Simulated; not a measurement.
## Run report: Se, geometry relaxation (part 1 of 2)

System: Se (R-3m, 1 atom in the cell).
Method: DFT PBE, scalar-relativistic, plane waves, PAW, no spin polarisation.

The structure derives from an entry of the Crystallography Open Database.

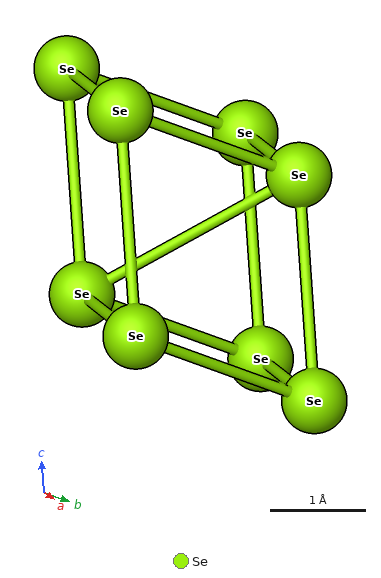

*The input geometry (ball-and-stick view of the cell of the calculation, seen slightly off an axis).*

**Input**
```yaml
crystal:
  lattice:
    - [1.917694045, 1.1071811731, 0.9040565562]
    - [-1.917694045, 1.1071811731, 0.9040565562]
    - [0.0, -2.2143623463, 0.9040565562]
  atoms:
    - { symbol: Se, position: [0.0, 0.0, 0.0] }
basis:
  ecutwfc: 420
kpoints:
  mp_grid: { grid: [21, 21, 21] }
hamiltonian:
  xc: pbe
scf:
  occupations: { method: fermi_dirac, width: 0.1 }
output:
  forces: true
  stress: true
  eigenvalues: true
  write_density: true
  write_potential: true
  elf: true
  volumetric_format: npy
relax:
  adjacent_minimum: "off"
  f_tol: 0.002
  max_steps: 60
  cell: { stress_tol: 0.074, p_target: 148.0 }
```

Hardware: 1 thread of Arm Neoverse N1, 98 GiB of memory available, shared host.

Launched with:
```bash
dft run input.yaml --threads 1 --pin off --max-ram 2560MiB --backend cpu --events-out ev --progress --plain --runs-dir out
```

**The program's output**
```
Engine: dft, aarch64-unknown-linux-gnu
Pseudopotentials: kind: paw
Pseudopotential: Se, paw, valence charge 16, recommended cutoff 420 eV (normal), Se.paw
Functional definition: PBE
  parameter kappa = 0.804
  parameter beta = 0.06672455060314922
  exchange = pbe_x(kappa = kappa, mu = beta*pi^2/3)
  correlation = pbe_c(beta = beta)
Crystal: 1 atoms, lattice volume = 11.517 Å³
Basis set: ecut = 420 eV, 213 PW (Γ), exchange–correlation on 32×32×32 points (8 copies of the dense FFT grid, shifted against one another)
Bands: 12, of which v1, the nominal top of the filled ones, is band 8 counted from 1 (7 counted from 0)
Symmetry: 12 space group operations
Space group: R-3m (ITA 166), of the structure as read, at distance tolerance 2.3e-5 Å
k-points: 891 of 9261
Non-local potential: Se, projectors of the file, l = 0: 2, l = 1: 2, l = 2: 3, l = 3: 1
PAW form: soft (Blöchl's): semilocal exchange-correlation on the pseudo side does not see the compensation charge
PAW one-centre angular grid: Se, 590 points (default); XC on 64 Gauss nodes
Initial density: superposition of atomic densities (neutral atoms: chi_scale 0, normalization atom), corrected by the library's trained network
Initial wavefunctions: pseudopotential atomic-orbital guess
Functional: x = pbe(κ = 0.804, μ = 0.2195149727645171), c = pbe(β = 0.06672455060314922)
SCF iter   1: F=—  HF=-5466.068194 eV  |F-HF|=—  |Δ(HF+E_count)|=         —  Δρ=1.06e-2  dr2=5.66e-3  ethr=1.77e-3  ⟨swp⟩=6.0  Hψ=64831  notcnv=0
preconditioner: auto → none  [metal: Δε(μ)=0.026 eV  Ē_g=19.887 eV  σ=0.100 eV  W_gap=0.07  n_scr=0 (ndim 8)  ℏωp=26.8 eV  f_vac=0.000  D(μ)=0.30/eV (n_scr^D=0)]
SCF iter   2: F=—  HF=-5466.066551 eV  |F-HF|=—  |Δ(HF+E_count)|=   1.64e-3  Δρ=4.79e-3  dr2=1.01e-3  ethr=3.54e-5  ⟨swp⟩=1.1  Hψ=18041  notcnv=0  defer=8
SCF iter   3: F=—  HF=-5466.066312 eV  |F-HF|=—  |Δ(HF+E_count)|=   2.39e-4  Δρ=5.93e-4  dr2=1.49e-5  ethr=6.31e-6  ⟨swp⟩=2.5  Hψ=15199  notcnv=0  defer=8
SCF iter   4: F=—  HF=-5466.066308 eV  |F-HF|=—  |Δ(HF+E_count)|=   4.39e-6  Δρ=1.65e-4  dr2=1.10e-6  ethr=9.34e-8  ⟨swp⟩=2.1  Hψ=17927  notcnv=0  defer=8
iter 5 did not close the SCF: its close was put off for the readings that it lacked (scf_convergence_deferred on its scf_iter line)
SCF iter   5: F=-5466.066308 eV  HF=-5466.066308 eV  |F-HF|=3.44e-8  |Δ(HF+E_count)|=   4.35e-7  Δρ=1.98e-5  dr2=1.67e-8  ethr=6.89e-9  ⟨swp⟩=2.2  Hψ=14529  notcnv=0  defer=8
SCF iter   6: F=-5466.066308 eV  HF=-5466.066308 eV  |F-HF|=1.56e-10  |Δ(HF+E_count)|=   1.22e-8  Δρ=1.61e-6  dr2=1.65e-10  ethr=1.05e-10  ⟨swp⟩=5.7  Hψ=61650  notcnv=0
SCF 1 converged in 6 iterations: F = -5466.066308 eV  dr2 = 1.65e-10
  greatest PAW one-centre occupation: 1.000 electrons in one spin orbital (limit 2), on the Se atom at site 0 (counted from 0), in its partial waves of l = 2
relax step   1: F+E_penalty+E_count = -5466.06630839 eV  Δ(F+E_penalty+E_count) = +0.000e0 eV  max|allowed force component| = 0.000e0 eV/Å  Δτ_max = 0.0000 Å  P = +149.870 GPa  Ω = 11.517 Å³  (6 SCF iters, dr2 threshold 1.00e-7 eV, accepted)
Crystal: 1 atoms, lattice volume = 11.545 Å³
Initial density: handed on by an earlier stage of this run
Initial wavefunctions: those handed on with the density
iter 1 solved again at ethr=2.48e-7 eV; its pass at ethr=3.10e-3 eV (dr2=3.97e-5 eV) is discarded
SCF iter   1: F=—  HF=-5466.094115 eV  |F-HF|=—  |Δ(HF+E_count)|=         —  Δρ=9.18e-4  dr2=3.75e-5  ethr=2.48e-7  ⟨swp⟩=2.1  Hψ=83162  notcnv=0
preconditioner: auto → none  [metal: Δε(μ)=0.005 eV  Ē_g=19.833 eV  σ=0.100 eV  W_gap=0.01  n_scr=0 (ndim 8)  ℏωp=26.8 eV  f_vac=0.000  D(μ)=0.30/eV (n_scr^D=0)]
SCF iter   2: F=—  HF=-5466.094128 eV  |F-HF|=—  |Δ(HF+E_count)|=   1.36e-5  Δρ=4.57e-4  dr2=8.84e-6  ethr=2.34e-7  ⟨swp⟩=1.2  Hψ=11593  notcnv=0
SCF iter   3: F=—  HF=-5466.094131 eV  |F-HF|=—  |Δ(HF+E_count)|=   3.00e-6  Δρ=4.42e-5  dr2=1.03e-7  ethr=5.53e-8  ⟨swp⟩=1.3  Hψ=12409  notcnv=0
SCF iter   4: F=-5466.094131 eV  HF=-5466.094131 eV  |F-HF|=4.94e-10  |Δ(HF+E_count)|=   1.38e-7  Δρ=7.69e-6  dr2=1.81e-9  ethr=6.25e-10  ⟨swp⟩=9.6  Hψ=81224  notcnv=0
SCF 2 converged in 4 iterations: F = -5466.094131 eV  dr2 = 1.81e-9
  Residual-converged pass: ⟨swp⟩=1.0  Hψ=14272  notcnv=0  max |occ|·‖R‖ = 7.1e-9 eV (tolerance 1.0e-8 eV)  dr2=1.81e-9  dr2_onsite=3.84e-10  max |Δocc| = 9.7e-11
relax step   2: F+E_penalty+E_count = -5466.09413118 eV  Δ(F+E_penalty+E_count) = -2.782e-2 eV  max|allowed force component| = 0.000e0 eV/Å  Δτ_max = 0.0000 Å  P = +147.907 GPa  Ω = 11.545 Å³  energy of the carried Pulay correction = -6.292e-6 eV  (4 SCF iters, dr2 threshold 1.00e-7 eV, accepted)
Crystal: 1 atoms, lattice volume = 11.473 Å³
Basis set: ecut = 420 eV, 219 PW (Γ), exchange–correlation on 32×32×32 points (8 copies of the dense FFT grid, shifted against one another)
iter 1 solved again at ethr=8.20e-7 eV; its pass at ethr=3.10e-3 eV (dr2=1.31e-4 eV) is discarded
SCF iter   1: F=—  HF=-5466.029093 eV  |F-HF|=—  |Δ(HF+E_count)|=         —  Δρ=1.80e-3  dr2=1.28e-4  ethr=8.20e-7  ⟨swp⟩=2.1  Hψ=88422  notcnv=0
preconditioner: auto → none  [metal: Δε(μ)=0.006 eV  Ē_g=19.874 eV  σ=0.100 eV  W_gap=0.01  n_scr=0 (ndim 8)  ℏωp=26.9 eV  f_vac=0.000  D(μ)=0.34/eV (n_scr^D=0)]
SCF iter   2: F=—  HF=-5466.029111 eV  |F-HF|=—  |Δ(HF+E_count)|=   1.82e-5  Δρ=8.89e-4  dr2=3.12e-5  ethr=8.01e-7  ⟨swp⟩=1.0  Hψ=10692  notcnv=0
SCF iter   3: F=—  HF=-5466.029127 eV  |F-HF|=—  |Δ(HF+E_count)|=   1.61e-5  Δρ=3.23e-5  dr2=5.28e-8  ethr=6.25e-10  ⟨swp⟩=8.9  Hψ=87175  notcnv=0
SCF iter   4: F=-5466.029127 eV  HF=-5466.029127 eV  |F-HF|=7.85e-9  |Δ(HF+E_count)|=   6.18e-9  Δρ=5.56e-6  dr2=1.12e-9  ethr=3.30e-10  ⟨swp⟩=5.4  Hψ=62027  notcnv=0
SCF 3 converged in 4 iterations: F = -5466.029127 eV  dr2 = 1.12e-9
relax step   3: F+E_penalty+E_count = -5466.02912718 eV  Δ(F+E_penalty+E_count) = +6.500e-2 eV  max|allowed force component| = 0.000e0 eV/Å  Δτ_max = 0.0000 Å  P = +150.751 GPa  Ω = 11.473 Å³  energy of the carried Pulay correction = +1.635e-5 eV  (4 SCF iters, dr2 threshold 1.00e-7 eV, accepted)
Crystal: 1 atoms, lattice volume = 11.480 Å³
iter 1 solved again at ethr=1.46e-6 eV; its pass at ethr=3.10e-3 eV (dr2=2.34e-4 eV) is discarded
SCF iter   1: F=—  HF=-5466.038006 eV  |F-HF|=—  |Δ(HF+E_count)|=         —  Δρ=2.43e-3  dr2=2.27e-4  ethr=1.46e-6  ⟨swp⟩=2.6  Hψ=94833  notcnv=0
preconditioner: auto → none  [metal: Δε(μ)=0.020 eV  Ē_g=19.832 eV  σ=0.100 eV  W_gap=0.05  n_scr=0 (ndim 8)  ℏωp=26.8 eV  f_vac=0.000  D(μ)=0.36/eV (n_scr^D=0)]
SCF iter   2: F=—  HF=-5466.038046 eV  |F-HF|=—  |Δ(HF+E_count)|=   4.02e-5  Δρ=1.21e-3  dr2=5.52e-5  ethr=1.42e-6  ⟨swp⟩=1.0  Hψ=10692  notcnv=0
SCF iter   3: F=—  HF=-5466.038071 eV  |F-HF|=—  |Δ(HF+E_count)|=   2.43e-5  Δρ=4.81e-5  dr2=1.02e-7  ethr=3.45e-7  ⟨swp⟩=1.4  Hψ=11889  notcnv=0
SCF iter   4: F=-5466.038071 eV  HF=-5466.038071 eV  |F-HF|=3.22e-9  |Δ(HF+E_count)|=   5.14e-9  Δρ=2.32e-5  dr2=2.36e-8  ethr=6.25e-10  ⟨swp⟩=11.5  Hψ=97094  notcnv=0
SCF 4 converged in 4 iterations: F = -5466.038071 eV  dr2 = 2.36e-8
  Residual-converged pass: ⟨swp⟩=1.1  Hψ=14322  notcnv=0  max |occ|·‖R‖ = 7.1e-9 eV (tolerance 1.0e-8 eV)  dr2=2.36e-8  dr2_onsite=6.84e-9  max |Δocc| = 7.9e-11
relax step   4: F+E_penalty+E_count = -5466.03807072 eV  Δ(F+E_penalty+E_count) = -8.944e-3 eV  max|allowed force component| = 0.000e0 eV/Å  Δτ_max = 0.0000 Å  P = +149.508 GPa  Ω = 11.480 Å³  energy of the carried Pulay correction = +1.775e-5 eV  (4 SCF iters, dr2 threshold 1.00e-7 eV, accepted)
Crystal: 1 atoms, lattice volume = 11.483 Å³
iter 1 solved again at ethr=1.73e-6 eV; its pass at ethr=3.10e-3 eV (dr2=2.76e-4 eV) is discarded
SCF iter   1: F=—  HF=-5466.044354 eV  |F-HF|=—  |Δ(HF+E_count)|=         —  Δρ=2.67e-3  dr2=2.63e-4  ethr=1.73e-6  ⟨swp⟩=3.0  Hψ=98158  notcnv=0
preconditioner: auto → none  [metal: Δε(μ)=0.004 eV  Ē_g=19.804 eV  σ=0.100 eV  W_gap=0.01  n_scr=0 (ndim 8)  ℏωp=26.8 eV  f_vac=0.000  D(μ)=0.39/eV (n_scr^D=0)]
SCF iter   2: F=—  HF=-5466.044408 eV  |F-HF|=—  |Δ(HF+E_count)|=   5.42e-5  Δρ=1.33e-3  dr2=6.48e-5  ethr=1.64e-6  ⟨swp⟩=1.0  Hψ=10692  notcnv=0
SCF iter   3: F=—  HF=-5466.044436 eV  |F-HF|=—  |Δ(HF+E_count)|=   2.80e-5  Δρ=4.75e-5  dr2=8.93e-8  ethr=6.25e-10  ⟨swp⟩=11.2  Hψ=104687  notcnv=0
SCF iter   4: F=-5466.044436 eV  HF=-5466.044436 eV  |F-HF|=1.74e-9  |Δ(HF+E_count)|=   2.20e-7  Δρ=1.88e-5  dr2=1.51e-8  ethr=5.58e-10  ⟨swp⟩=10.8  Hψ=88997  notcnv=0
SCF 5 converged in 4 iterations: F = -5466.044436 eV  dr2 = 1.51e-8
  Residual-converged pass: ⟨swp⟩=1.0  Hψ=14289  notcnv=0  max |occ|·‖R‖ = 7.1e-9 eV (tolerance 1.0e-8 eV)  dr2=1.51e-8  dr2_onsite=3.45e-9  max |Δocc| = 1.4e-10
relax step   5: F+E_penalty+E_count = -5466.04443589 eV  Δ(F+E_penalty+E_count) = -6.365e-3 eV  max|allowed force component| = 0.000e0 eV/Å  Δτ_max = 0.0000 Å  P = +148.493 GPa  Ω = 11.483 Å³  energy of the carried Pulay correction = +2.056e-5 eV  (4 SCF iters, dr2 threshold 1.00e-7 eV, accepted)
Crystal: 1 atoms, lattice volume = 11.380 Å³
iter 1 solved again at ethr=5.92e-6 eV; its pass at ethr=3.10e-3 eV (dr2=9.46e-4 eV) is discarded
SCF iter   1: F=—  HF=-5465.949608 eV  |F-HF|=—  |Δ(HF+E_count)|=         —  Δρ=4.87e-3  dr2=8.21e-4  ethr=5.92e-6  ⟨swp⟩=2.9  Hψ=102422  notcnv=0
preconditioner: auto → none  [metal: Δε(μ)=0.010 eV  Ē_g=19.895 eV  σ=0.100 eV  W_gap=0.02  n_scr=0 (ndim 8)  ℏωp=27.0 eV  f_vac=0.000  D(μ)=0.36/eV (n_scr^D=0)]
SCF iter   2: F=—  HF=-5465.949856 eV  |F-HF|=—  |Δ(HF+E_count)|=   2.48e-4  Δρ=2.45e-3  dr2=2.07e-4  ethr=5.13e-6  ⟨swp⟩=1.0  Hψ=10692  notcnv=0
SCF iter   3: F=—  HF=-5465.949951 eV  |F-HF|=—  |Δ(HF+E_count)|=   9.47e-5  Δρ=8.42e-5  dr2=3.42e-7  ethr=1.29e-6  ⟨swp⟩=2.0  Hψ=14770  notcnv=0
SCF iter   4: F=—  HF=-5465.949953 eV  |F-HF|=—  |Δ(HF+E_count)|=   2.06e-6  Δρ=4.16e-5  dr2=4.46e-8  ethr=6.25e-10  ⟨swp⟩=13.5  Hψ=114102  notcnv=0
SCF iter   5: F=-5465.949953 eV  HF=-5465.949953 eV  |F-HF|=2.76e-10  |Δ(HF+E_count)|=   1.58e-8  Δρ=5.97e-6  dr2=1.04e-9  ethr=2.79e-10  ⟨swp⟩=7.0  Hψ=71770  notcnv=0
SCF 6 converged in 5 iterations: F = -5465.949953 eV  dr2 = 1.04e-9
relax step   6: F+E_penalty+E_count = -5465.94995294 eV  Δ(F+E_penalty+E_count) = +9.448e-2 eV  max|allowed force component| = 0.000e0 eV/Å  Δτ_max = 0.0000 Å  P = +153.391 GPa  Ω = 11.380 Å³  energy of the carried Pulay correction = +5.766e-5 eV  (5 SCF iters, dr2 threshold 1.00e-7 eV, accepted)
Crystal: 1 atoms, lattice volume = 11.494 Å³
Basis set: ecut = 420 eV, 225 PW (Γ), exchange–correlation on 32×32×32 points (8 copies of the dense FFT grid, shifted against one another)
iter 1 solved again at ethr=2.11e-6 eV; its pass at ethr=3.10e-3 eV (dr2=3.37e-4 eV) is discarded
SCF iter   1: F=—  HF=-5466.059218 eV  |F-HF|=—  |Δ(HF+E_count)|=         —  Δρ=2.89e-3  dr2=3.07e-4  ethr=2.11e-6  ⟨swp⟩=3.1  Hψ=101224  notcnv=0
preconditioner: auto → none  [metal: Δε(μ)=0.019 eV  Ē_g=19.779 eV  σ=0.100 eV  W_gap=0.05  n_scr=0 (ndim 8)  ℏωp=26.8 eV  f_vac=0.000  D(μ)=0.36/eV (n_scr^D=0)]
SCF iter   2: F=—  HF=-5466.059309 eV  |F-HF|=—  |Δ(HF+E_count)|=   9.10e-5  Δρ=1.44e-3  dr2=7.65e-5  ethr=1.92e-6  ⟨swp⟩=1.0  Hψ=10744  notcnv=0
SCF iter   3: F=—  HF=-5466.059353 eV  |F-HF|=—  |Δ(HF+E_count)|=   4.39e-5  Δρ=9.09e-5  dr2=3.75e-7  ethr=4.78e-7  ⟨swp⟩=2.5  Hψ=17998  notcnv=0
SCF iter   4: F=-5466.059351 eV  HF=-5466.059351 eV  |F-HF|=1.74e-8  |Δ(HF+E_count)|=   1.61e-6  Δρ=2.92e-5  dr2=2.23e-8  ethr=6.25e-10  ⟨swp⟩=13.1  Hψ=110910  notcnv=0
SCF 7 converged in 4 iterations: F = -5466.059351 eV  dr2 = 2.23e-8
relax step   7: F+E_penalty+E_count = -5466.05935088 eV  Δ(F+E_penalty+E_count) = -1.094e-1 eV  max|allowed force component| = 0.000e0 eV/Å  Δτ_max = 0.0000 Å  P = +147.337 GPa  Ω = 11.494 Å³  energy of the carried Pulay correction = +2.088e-5 eV  (4 SCF iters, dr2 threshold 1.00e-7 eV, accepted)
Crystal: 1 atoms, lattice volume = 11.481 Å³
iter 1 solved again at ethr=2.46e-7 eV; its pass at ethr=3.10e-3 eV (dr2=3.94e-5 eV) is discarded
SCF iter   1: F=—  HF=-5466.048388 eV  |F-HF|=—  |Δ(HF+E_count)|=         —  Δρ=1.17e-3  dr2=4.87e-5  ethr=2.46e-7  ⟨swp⟩=3.8  Hψ=96613  notcnv=0
preconditioner: auto → none  [metal: Δε(μ)=0.018 eV  Ē_g=19.793 eV  σ=0.100 eV  W_gap=0.04  n_scr=0 (ndim 8)  ℏωp=26.8 eV  f_vac=0.000  D(μ)=0.35/eV (n_scr^D=0)]
SCF iter   2: F=—  HF=-5466.048406 eV  |F-HF|=—  |Δ(HF+E_count)|=   1.85e-5  Δρ=5.88e-4  dr2=1.22e-5  ethr=2.46e-7  ⟨swp⟩=1.0  Hψ=10692  notcnv=0
SCF iter   3: F=-5466.048411 eV  HF=-5466.048411 eV  |F-HF|=2.98e-9  |Δ(HF+E_count)|=   5.19e-6  Δρ=1.27e-5  dr2=4.54e-9  ethr=6.25e-10  ⟨swp⟩=10.4  Hψ=95680  notcnv=0
SCF 8 converged in 3 iterations: F = -5466.048411 eV  dr2 = 4.54e-9
  Residual-converged pass: ⟨swp⟩=1.0  Hψ=14262  notcnv=0  max |occ|·‖R‖ = 7.1e-9 eV (tolerance 1.0e-8 eV)  dr2=4.54e-9  dr2_onsite=2.32e-9  max |Δocc| = 4.5e-11
relax step   8: F+E_penalty+E_count = -5466.04841124 eV  Δ(F+E_penalty+E_count) = +1.094e-2 eV  max|allowed force component| = 0.000e0 eV/Å  Δτ_max = 0.0000 Å  P = +147.922 GPa  Ω = 11.481 Å³  energy of the carried Pulay correction = +2.651e-5 eV  (3 SCF iters, dr2 threshold 1.00e-7 eV, accepted)
Crystal: 1 atoms, lattice volume = 11.479 Å³
iter 1 solved again at ethr=1.73e-9 eV; its pass at ethr=3.10e-3 eV (dr2=2.77e-7 eV) is discarded
```

The PBE cell relaxation behind this took 2.9 min of wall time on one thread of Arm Neoverse N1. The machine was shared, so the time is rough. The program was a development build.
